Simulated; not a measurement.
## Charge state 0 of Mg_Cd in MgCdC2O6 (R-3)

Aim: the structure, spin and electronic states of Mg_Cd in MgCdC2O6 (R-3) with charge 0. The model is a cell of 80 host atoms with 1 Cd taken out and 1 Mg put in.

Calculated with an electronic-structure code; plane-wave PAW DFT, PBEsol; relaxation and single points of a defect supercell.

## 1. The starting structure

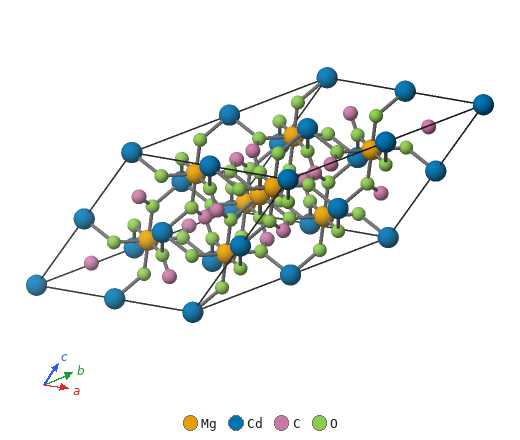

Start, viewed from a free direction; magnesium orange, cadmium blue, carbon pink, oxygen green. Bonds to atoms that aren't drawn are left out. Some periodic images of atoms are drawn too.

The cell holds 80 atoms: 9 Mg, 7 Cd, 16 C and 48 O. Its edges and angles: a = 11.723 Å, b = 11.723 Å, c = 11.723 Å, α = 48.3°, β = 48.3°, γ = 48.3°. It derives from MgCdC2O6 (space group R-3). Nearest the centre at fractional (0.500, 0.500, 0.500): Mg72 at 0.00 Å, O40 at 2.31 Å, O59 at 2.31 Å, O26 at 2.31 Å, O47 at 2.31 Å, O15 at 2.31 Å, O68 at 2.31 Å, C44 at 3.09 Å.

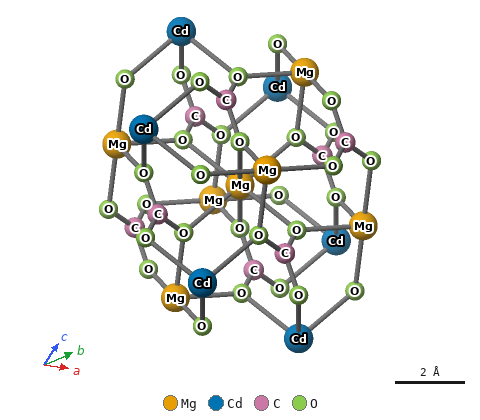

The atoms within 5 Å of the centre.

The host's dielectric constants go in as inputs: (3.41, 3.41, 2.62) for the electrons alone, (8.69, 8.69, 7.25) with the ions, computed on the host (DFPT, PBEsol).

The cell's shortest repeat is 9.6 Å.

## 2. Relaxing the atoms, PBEsol

Random displacements of about 0.05 Å break the site symmetry at the start, so that the relaxation can reach a distorted minimum if there is one. Forces are taken at one point at (¼, ¼, ¼).

The input, q0.relax/input.yaml:

```yaml
crystal:
  lattice:
    - [4.79420872, 2.76793773, 10.33358203]
    - [-4.79420872, 2.76793773, 10.33358203]
    - [0.0, -5.53587536, 10.33358206]
  atoms:
    - { symbol: Mg, position: [0.25, 0.25, 0.25] }
    - { symbol: Cd, position: [0.0, 0.0, 0.0] }
    - { symbol: C, position: [0.12257724, 0.12257724, 0.12257724] }
    - { symbol: C, position: [0.37742276, 0.37742276, 0.37742276] }
    - { symbol: O, position: [0.24990548, 0.48207437, 0.13630137] }
    - { symbol: O, position: [0.48207437, 0.13630137, 0.24990548] }
    - { symbol: O, position: [0.13630137, 0.24990548, 0.48207437] }
    - { symbol: O, position: [0.25009452, 0.01792563, 0.36369863] }
    - { symbol: O, position: [0.01792563, 0.36369863, 0.25009452] }
    - { symbol: O, position: [0.36369863, 0.25009452, 0.01792563] }
    - { symbol: Mg, position: [0.25, 0.25, 0.75] }
    - { symbol: Cd, position: [0.0, 0.0, 0.5] }
    - { symbol: C, position: [0.12257724, 0.12257724, 0.62257724] }
    - { symbol: C, position: [0.37742276, 0.37742276, 0.87742276] }
    - { symbol: O, position: [0.24990548, 0.48207437, 0.63630137] }
    - { symbol: O, position: [0.48207437, 0.13630137, 0.74990548] }
    - { symbol: O, position: [0.13630137, 0.24990548, 0.98207437] }
    - { symbol: O, position: [0.25009452, 0.01792563, 0.86369863] }
    - { symbol: O, position: [0.01792563, 0.36369863, 0.75009452] }
    - { symbol: O, position: [0.36369863, 0.25009452, 0.51792563] }
    - { symbol: Mg, position: [0.25, 0.75, 0.25] }
    - { symbol: Cd, position: [0.0, 0.5, 0.0] }
    - { symbol: C, position: [0.12257724, 0.62257724, 0.12257724] }
    - { symbol: C, position: [0.37742276, 0.87742276, 0.37742276] }
    - { symbol: O, position: [0.24990548, 0.98207437, 0.13630137] }
    - { symbol: O, position: [0.48207437, 0.63630137, 0.24990548] }
    - { symbol: O, position: [0.13630137, 0.74990548, 0.48207437] }
    - { symbol: O, position: [0.25009452, 0.51792563, 0.36369863] }
    - { symbol: O, position: [0.01792563, 0.86369863, 0.25009452] }
    - { symbol: O, position: [0.36369863, 0.75009452, 0.01792563] }
    - { symbol: Mg, position: [0.25, 0.75, 0.75] }
    - { symbol: Cd, position: [0.0, 0.5, 0.5] }
    - { symbol: C, position: [0.12257724, 0.62257724, 0.62257724] }
    - { symbol: C, position: [0.37742276, 0.87742276, 0.87742276] }
    - { symbol: O, position: [0.24990548, 0.98207437, 0.63630137] }
    - { symbol: O, position: [0.48207437, 0.63630137, 0.74990548] }
    - { symbol: O, position: [0.13630137, 0.74990548, 0.98207437] }
    - { symbol: O, position: [0.25009452, 0.51792563, 0.86369863] }
    - { symbol: O, position: [0.01792563, 0.86369863, 0.75009452] }
    - { symbol: O, position: [0.36369863, 0.75009452, 0.51792563] }
    - { symbol: Mg, position: [0.75, 0.25, 0.25] }
    - { symbol: Cd, position: [0.5, 0.0, 0.0] }
    - { symbol: C, position: [0.62257724, 0.12257724, 0.12257724] }
    - { symbol: C, position: [0.87742276, 0.37742276, 0.37742276] }
    - { symbol: O, position: [0.74990548, 0.48207437, 0.13630137] }
    - { symbol: O, position: [0.98207437, 0.13630137, 0.24990548] }
    - { symbol: O, position: [0.63630137, 0.24990548, 0.48207437] }
    - { symbol: O, position: [0.75009452, 0.01792563, 0.36369863] }
    - { symbol: O, position: [0.51792563, 0.36369863, 0.25009452] }
    - { symbol: O, position: [0.86369863, 0.25009452, 0.01792563] }
    - { symbol: Mg, position: [0.75, 0.25, 0.75] }
    - { symbol: Cd, position: [0.5, 0.0, 0.5] }
    - { symbol: C, position: [0.62257724, 0.12257724, 0.62257724] }
    - { symbol: C, position: [0.87742276, 0.37742276, 0.87742276] }
    - { symbol: O, position: [0.74990548, 0.48207437, 0.63630137] }
    - { symbol: O, position: [0.98207437, 0.13630137, 0.74990548] }
    - { symbol: O, position: [0.63630137, 0.24990548, 0.98207437] }
    - { symbol: O, position: [0.75009452, 0.01792563, 0.86369863] }
    - { symbol: O, position: [0.51792563, 0.36369863, 0.75009452] }
    - { symbol: O, position: [0.86369863, 0.25009452, 0.51792563] }
    - { symbol: Mg, position: [0.75, 0.75, 0.25] }
    - { symbol: Cd, position: [0.5, 0.5, 0.0] }
    - { symbol: C, position: [0.62257724, 0.62257724, 0.12257724] }
    - { symbol: C, position: [0.87742276, 0.87742276, 0.37742276] }
    - { symbol: O, position: [0.74990548, 0.98207437, 0.13630137] }
    - { symbol: O, position: [0.98207437, 0.63630137, 0.24990548] }
    - { symbol: O, position: [0.63630137, 0.74990548, 0.48207437] }
    - { symbol: O, position: [0.75009452, 0.51792563, 0.36369863] }
    - { symbol: O, position: [0.51792563, 0.86369863, 0.25009452] }
    - { symbol: O, position: [0.86369863, 0.75009452, 0.01792563] }
    - { symbol: Mg, position: [0.75, 0.75, 0.75] }
    - { symbol: Mg, position: [0.5, 0.5, 0.5] }
    - { symbol: C, position: [0.62257724, 0.62257724, 0.62257724] }
    - { symbol: C, position: [0.87742276, 0.87742276, 0.87742276] }
    - { symbol: O, position: [0.74990548, 0.98207437, 0.63630137] }
    - { symbol: O, position: [0.98207437, 0.63630137, 0.74990548] }
    - { symbol: O, position: [0.63630137, 0.74990548, 0.98207437] }
    - { symbol: O, position: [0.75009452, 0.51792563, 0.86369863] }
    - { symbol: O, position: [0.51792563, 0.86369863, 0.75009452] }
    - { symbol: O, position: [0.86369863, 0.75009452, 0.51792563] }
  host:
    repeats: [2, 2, 2]
    atoms:
      - { symbol: Mg, position: [0.5, 0.5, 0.5] }
      - { symbol: Cd, position: [0.0, 0.0, 0.0] }
      # ... 8 more atoms of the perfect host
basis:
  ecutwfc: 420
  xc_grid: 2
hamiltonian:
  xc: pbesol
kpoints:
  mp_grid: { grid: [1, 1, 1], shift: [0.25, 0.25, 0.25] }
scf:
  occupations: { method: fixed }
  max_iter: 60
output:
  forces: true
  charged_corrections:
    epsilon: [3.41, 3.41, 2.62]
    static_epsilon: [8.69, 8.69, 7.25]
    defect_position: [0.5, 0.5, 0.5]
relax:
  f_tol: 0.02
  max_steps: 80
  random_displacement: { amplitude: 0.05, seed: 527 }
checkpoint:
  write: "../q0.relax.run"
  compress: false
  write_wavefunctions: true
  write_every: 100000
```

The run is started by

```bash
dft run input.yaml --threads 4 --pin off --max-ram 7536MiB --backend cpu --events-out ev --progress --plain --runs-dir out
```

Numbers of over 12 decimals in the logs are rounded to 6 here.

The program printed:

```text
[... repeated set-up lines and file paths are left out, and long positions are rounded to six places ...]
Engine: dft, x86_64-unknown-linux-gnu
Pseudopotentials: kind: paw
Pseudopotential: Mg, paw, valence charge 10, recommended cutoff 420 eV (normal), Mg.paw
Pseudopotential: Cd, paw, valence charge 20, recommended cutoff 420 eV (normal), Cd.paw
Pseudopotential: C, paw, valence charge 4, recommended cutoff 420 eV (normal), C.paw
Pseudopotential: O, paw, valence charge 6, recommended cutoff 420 eV (normal), O.paw
Functional definition: PBEsol
  exchange = pbesol_x
  correlation = pbesol_c
Crystal: 80 atoms, lattice volume = 822.764 Å³
Basis set: ecut = 420 eV, 15995 PW (Γ), exchange–correlation on 160×160×160 points (8 copies of the dense FFT grid, shifted against one another)
Bands: 371, of which v1, the nominal top of the filled ones, is band 291 counted from 1 (290 counted from 0)
Symmetry: 1 space group operations
k-points: 1
Non-local potential: Mg, projectors of the file, l = 0: 3, l = 1: 2, l = 2: 1
Non-local potential: Cd, projectors of the file, l = 0: 3, l = 1: 2, l = 2: 2, l = 3: 1
Non-local potential: C, projectors of the file, l = 0: 2, l = 1: 2, l = 2: 1
Non-local potential: O, projectors of the file, l = 0: 2, l = 1: 2, l = 2: 1
PAW form: soft (Blöchl's): semilocal exchange-correlation on the pseudo side does not see the compensation charge
PAW frozen core: Mg, regenerated for the run's functional, and the local potential with it (the file was generated under x = pbe(κ = 0.804, μ = 0.219515), c = pbe(β = 0.066725))
PAW frozen core: Cd, regenerated for the run's functional, and the local potential with it (the file was generated under x = pbe(κ = 0.804, μ = 0.219515), c = pbe(β = 0.066725))
PAW frozen core: C, regenerated for the run's functional, and the local potential with it (the file was generated under x = pbe(κ = 0.804, μ = 0.219515), c = pbe(β = 0.066725))
PAW frozen core: O, regenerated for the run's functional, and the local potential with it (the file was generated under x = pbe(κ = 0.804, μ = 0.219515), c = pbe(β = 0.066725))
PAW one-centre angular grid: Mg, 110 points (default); XC on 64 Gauss nodes
PAW one-centre angular grid: Cd, 590 points (default); XC on 64 Gauss nodes
PAW one-centre angular grid: C, 110 points (default); XC on 64 Gauss nodes
PAW one-centre angular grid: O, 110 points (default); XC on 64 Gauss nodes
Initial density: superposition of atomic densities (neutral atoms: chi_scale 0, normalization atom), corrected by the library's trained network
Initial wavefunctions: pseudopotential atomic-orbital guess
Functional: x = pbesol(κ = 0.804, μ = 0.123457), c = pbesol(β = 0.046)
SCF iter   1: F=—  HF=-105382.959954 eV  |F-HF|=—  |Δ(HF+E_count)|=         —  Δρ=1.19e-2  dr2=8.44e-1  ethr=1.77e-3  ⟨swp⟩=5.0  Hψ=1134  notcnv=0  defer=78
preconditioner: auto → Resta (q_TF=auto, 2.575 Å⁻¹)  ε∞=3.8  [insulator: Δε(μ)=3.387 eV  Ē_g=16.473 eV  n_scr=230 (ndim 8)  ℏωp=27.6 eV  f_vac=0.029  ε∞_Penn≈3.8]
SCF iter   2: F=—  HF=-105382.712594 eV  |F-HF|=—  |Δ(HF+E_count)|=   2.47e-1  Δρ=2.37e-3  dr2=4.43e-2  ethr=1.45e-4  ⟨swp⟩=2.0  Hψ=588  notcnv=0  defer=78
SCF iter   3: F=—  HF=-105382.707817 eV  |F-HF|=—  |Δ(HF+E_count)|=   4.78e-3  Δρ=9.91e-4  dr2=7.77e-3  ethr=7.62e-6  ⟨swp⟩=2.0  Hψ=524  notcnv=0  defer=78
SCF iter   4: F=—  HF=-105382.709025 eV  |F-HF|=—  |Δ(HF+E_count)|=   1.21e-3  Δρ=3.40e-4  dr2=6.74e-4  ethr=1.33e-6  ⟨swp⟩=2.0  Hψ=478  notcnv=0  defer=78
SCF iter   5: F=—  HF=-105382.709267 eV  |F-HF|=—  |Δ(HF+E_count)|=   2.43e-4  Δρ=1.94e-4  dr2=2.62e-4  ethr=1.16e-7  ⟨swp⟩=2.0  Hψ=598  notcnv=0  defer=78
SCF iter   6: F=-105382.709263 eV  HF=-105382.709256 eV  |F-HF|=6.78e-6  |Δ(HF+E_count)|=   1.10e-5  Δρ=3.74e-5  dr2=9.79e-6  ethr=1.72e-9  ⟨swp⟩=3.0  Hψ=1407  notcnv=0
SCF 1 converged in 6 iterations: F = -105382.709263 eV  dr2 = 9.79e-6
  greatest PAW one-centre occupation: 1.000 electrons in one spin orbital (limit 2), on the Cd atom at site 31 (counted from 0), in its partial waves of l = 1
relax step   1: F+E_penalty+E_count = -105382.70926307 eV  Δ(F+E_penalty+E_count) = +0.000e0 eV  max|allowed force component| = 5.199e0 eV/Å  Δτ_max = 0.0000 Å  (6 SCF iters, dr2 threshold 1.00e-5 eV, accepted)
[... the SCF cycles and remarks between the steps are left out from here to the last step ...]
relax step   2: F+E_penalty+E_count = -105384.15844998 eV  Δ(F+E_penalty+E_count) = -1.449e0 eV  max|allowed force component| = 2.653e0 eV/Å  Δτ_max = 0.1868 Å  (7 SCF iters, dr2 threshold 1.00e-4 eV, accepted)
relax step   3: F+E_penalty+E_count = -105385.81870963 eV  Δ(F+E_penalty+E_count) = -1.660e0 eV  max|allowed force component| = 1.412e-1 eV/Å  Δτ_max = 0.1356 Å  (7 SCF iters, dr2 threshold 1.00e-4 eV, accepted)
relax step   4: F+E_penalty+E_count = -105385.84280176 eV  Δ(F+E_penalty+E_count) = -2.409e-2 eV  max|allowed force component| = 1.575e-2 eV/Å  Δτ_max = 0.0363 Å  (7 SCF iters, dr2 threshold 1.25e-6 eV, accepted)
iter 1 solved again at ethr=1.04e-10 eV; its pass at ethr=3.10e-3 eV (dr2=6.04e-7 eV) is discarded
SCF iter   1: F=—  HF=-105385.842889 eV  |F-HF|=—  |Δ(HF+E_count)|=         —  Δρ=9.56e-6  dr2=6.04e-7  ethr=1.04e-10  ⟨swp⟩=1.0  Hψ=889  notcnv=0  defer=71
SCF iter   2: F=-105385.842802 eV  HF=-105385.842802 eV  |F-HF|=2.05e-8  |Δ(HF+E_count)|=   8.67e-5  Δρ=2.83e-6  dr2=7.72e-8  ethr=1.72e-11  ⟨swp⟩=3.0  Hψ=1408  notcnv=0
SCF 5 converged in 2 iterations: F = -105385.842802 eV  dr2 = 7.72e-8
relax step   5: F+E_penalty+E_count = -105385.84280206 eV  Δ(F+E_penalty+E_count) = -3.083e-7 eV  max|allowed force component| = 1.580e-2 eV/Å  Δτ_max = 0.0000 Å  (2 SCF iters, accepted)
NSCF: frozen V_eff on 1 k-points
the band table was solved once a step of the walk had ended and its energy, with any forces and stress, was formed, with the checks that follow a solve (1585 applications of the Hamiltonian). They found nothing against the state; [...]
SCF converged after 2 iterations
Free energy (F): -105385.842802 eV
Harris-Foulkes:  -105385.842802 eV  (|F-HF|=2.05e-8)
Internal energy: -105385.842802 eV  (E = F + TS)
E sigma→0 (E₀):  -105385.842802 eV
Fermi energy:    6.232282 eV
--- Per-component energies (eV) ---
  E_band       = -7221.359834
  E_kinetic    = 14093.680029
  E_local      = -56665.851199  (includes V_loc(G=0)·N_el)
  E_nonlocal   = 3902.793245
  E_hartree    = 22311.090037
  E_xc         = -5713.620436
  E_vxc        = -7274.644734  (∫ρ·V_xc dr)
  E_paw        = -39509.881033  (= ΣΔE_a)
  E_vpaw       = -5899.636421  (= ΣTr[D̂ρ^β])
  E_aug_tail   = 0.119980  (compensation charges beyond the density's cutoff)
  E_ewald      = -43809.128330
  E_core_change = 4.954906  (= ΣΔE_core)
  E_smearing   = -0.000000  (= −TS)
  E_closure    = -0.000000  (closes the sum)
  Σ components = -105385.842802   (vs F -105385.842802, Δ=0.00e0)
--- Forces (eV/Å), atoms counted from 1 ---
  atom   1  Mg    -0.00128321    -0.00153754    -0.00361694
  atom   2  Cd     0.00061348     0.00153853    -0.00256659
  [... 12 atoms left out ...]
  atom  15  O     -0.00083381    -0.00416989    -0.00391940
  [... 10 atoms left out ...]
  atom  26  O     -0.00261521     0.00150680    -0.00749890
  [... 6 atoms left out ...]
  atom  33  C      0.01228918     0.00403960     0.00450827
  [... 6 atoms left out ...]
  atom  40  O     -0.00160114    -0.00261117     0.00750310
  [... 3 atoms left out ...]
  atom  44  C     -0.01299660    -0.00276742    -0.00299660
  [... 2 atoms left out ...]
  atom  47  O      0.00111360    -0.00235425    -0.00783039
  [... 5 atoms left out ...]
  atom  53  C     -0.01192029     0.01018958     0.00434017
  [... 5 atoms left out ...]
  atom  59  O      0.00257737    -0.00145992     0.00519247
  [... 8 atoms left out ...]
  atom  68  O      0.00109704     0.00154974     0.00192989
  [... 3 atoms left out ...]
  atom  72  Mg    -0.00088714    -0.00263659     0.00036868
  [... 8 atoms left out ...]
  max |Σ_I F_I| component: 2.71e-5 eV/Å
--- Band table (eV) ---
  k-point 0: bands = ["-93.6405", "-93.6400", "-93.6392", "-93.6071", [... 363 left out ...] "18.5009", "18.5022", "18.5890", "18.5895"]
--- Relaxed structure (5 steps of the walk, 5 accepted, 0 SCFs on fresh bases) ---
  F+E_penalty+E_count = -105385.84280206 eV   max|allowed force component| = 1.580e-2 eV/Å
  atoms:
    - { symbol: Mg, position: [0.249017, 0.249018, 0.249522] }
    - { symbol: Cd, position: [-0.000344, -0.000295, 0.000292] }
    [... 12 atoms left out ...]
    - { symbol: O, position: [0.261203, 0.486737, 0.629667] }
    [... 10 atoms left out ...]
    - { symbol: O, position: [0.486708, 0.629364, 0.261652] }
    [... 6 atoms left out ...]
    - { symbol: C, position: [0.128457, 0.622732, 0.619675] }
    [... 6 atoms left out ...]
    - { symbol: O, position: [0.369985, 0.738261, 0.513155] }
    [... 3 atoms left out ...]
    - { symbol: C, position: [0.870932, 0.376688, 0.380768] }
    [... 2 atoms left out ...]
    - { symbol: O, position: [0.629588, 0.261142, 0.487077] }
    [... 5 atoms left out ...]
    - { symbol: C, position: [0.619417, 0.128438, 0.623098] }
    [... 5 atoms left out ...]
    - { symbol: O, position: [0.512718, 0.370014, 0.738762] }
    [... 8 atoms left out ...]
    - { symbol: O, position: [0.738242, 0.512736, 0.370678] }
    [... 3 atoms left out ...]
    - { symbol: Mg, position: [0.499789, 0.499716, 0.500115] }
    [... 8 atoms left out ...]
```

Elapsed: 54 s, on 4 threads of Intel Xeon 6975P-C (Granite Rapids), shared host; peak memory 2.2 GiB.

Step by step:

| step | energy less that of the first step (eV) | largest force component (eV/Å) |
| --- | --- | --- |
| 1 | 0.0000 | 5.1990 |
| 2 | -1.4492 | 2.6531 |
| 3 | -3.1094 | 0.1412 |
| 4 | -3.1335 | 0.0157 |
| 5 | -3.1335 | 0.0158 |

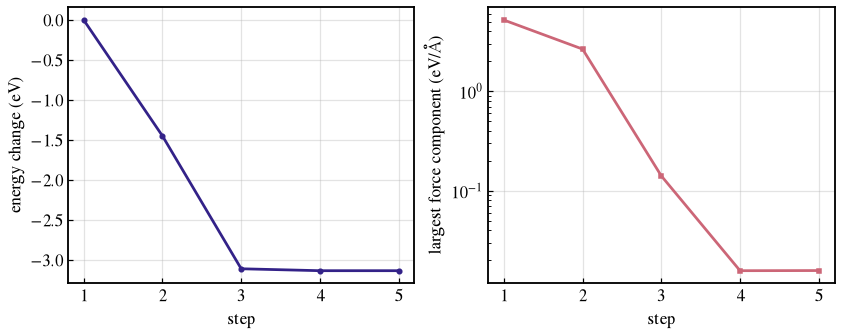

Energy and largest force along the relaxation.

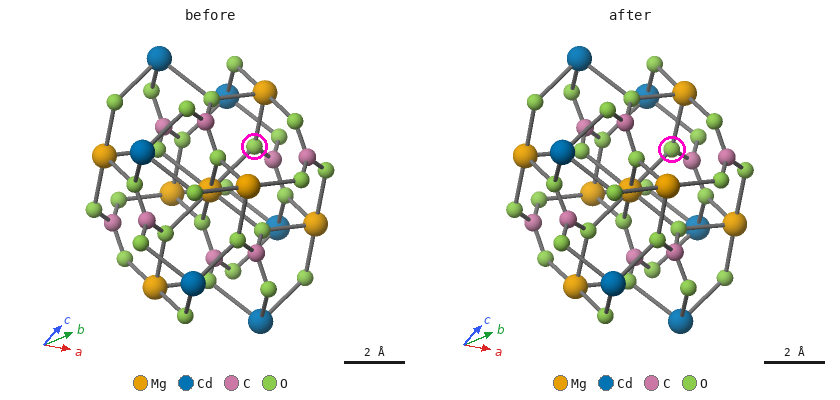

Before and after: the atoms that start within 5 Å of the centre. O40, which moves most, is ringed if it is among them.

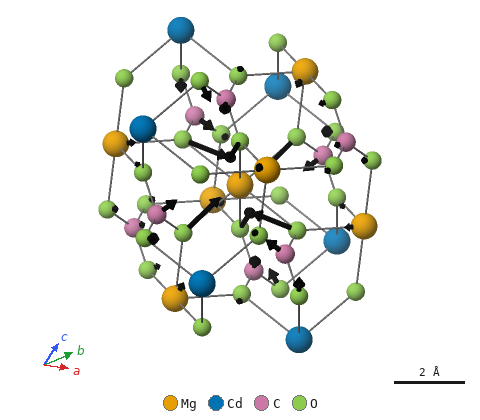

Displacements in the relaxation from the typed sites near the centre, exaggerated, the mean shift taken out; the longest in the cell stands for 0.14 Å.

The atoms that moved most (Å, from the sites as typed, ahead of the random displacement, the mean shift of all atoms taken out):

| atom | dx | dy | dz | length |
| --- | --- | --- | --- | --- |
| O40 | 0.087 | 0.014 | -0.103 | 0.135 |
| O15 | 0.032 | 0.084 | 0.100 | 0.135 |
| O59 | -0.055 | 0.069 | -0.102 | 0.135 |
| O26 | 0.055 | -0.068 | 0.102 | 0.134 |
| O47 | -0.086 | -0.012 | 0.102 | 0.134 |
| O68 | -0.032 | -0.083 | -0.100 | 0.134 |
| C14 | -0.017 | 0.041 | -0.037 | 0.058 |
| C24 | 0.044 | -0.006 | -0.037 | 0.058 |

The largest force component ends at 0.0158 eV/Å, within the tolerance of 0.02 eV/Å. The energy fell by 3.13 eV, counted from the randomly displaced start.

Neighbours of Mg72 at the end:

| atom | distance (Å) |
| --- | --- |
| O26 | 2.180 |
| O68 | 2.180 |
| O40 | 2.180 |
| O47 | 2.181 |
| O59 | 2.181 |
| O15 | 2.181 |
| C44 | 3.033 |
| C63 | 3.033 |
| C24 | 3.033 |
| C53 | 3.034 |
| C14 | 3.034 |
| C33 | 3.034 |

(Continued in part 2 of 2.)

[Logs are printed without paths, hosts, clocks, repeated set-up lines and the standing remarks that a program may print on its own settings, such as how far it seeks lower states.]

[Hosts, paths, dates, database ids (printed as entryN), source tags and the programs' standing remarks are cut or masked in the printed files.]

[A defect's name tells the site on which it was built; relaxed atoms can leave that site.]

[For some hosts the program warned that the k-mesh of the response run may be too coarse for force constants and the static dielectric constant; such warnings are not shown here.]
